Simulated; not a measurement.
# How the atoms sit in TiPbO₃

TiPbO₃, tetragonal, space group P4mm (No. 99); a = 3.876 Å and c = 4.208 Å. This is the relaxed structure, by r²SCAN with rVV10 dispersion.

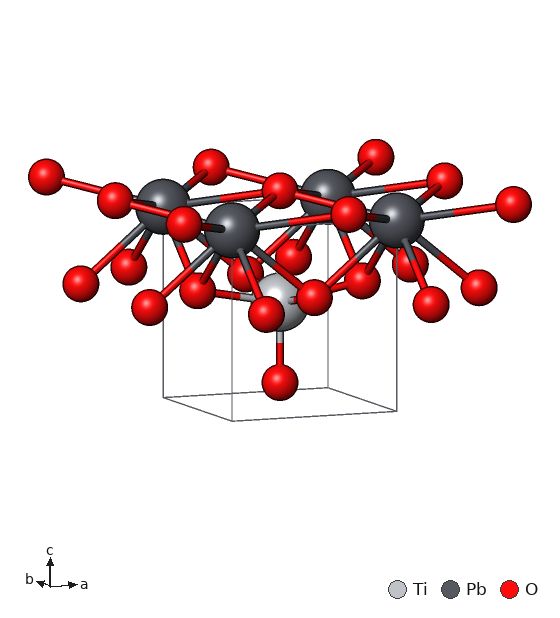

The frame is the conventional cell. Atoms beyond the cell are drawn where they complete the neighbours of those inside.

## Questions

1. By how many O atoms is Ti surrounded, and in which shape?
2. How many O atoms surround each Pb, and how far away?

## Answers

1. Five O, at the corners of a distorted square pyramid, one at 1.76 Å and four at 1.97 Å.
2. Eight O, four at 2.50 Å and four at 2.79 Å.

Measured cost: 40 s on 4 threads of Arm Neoverse V2, shared host (cell relaxation, r2SCAN+rVV10, TiPbO3, 5 atoms, k-mesh 7×7×7, cutoff 500 eV).
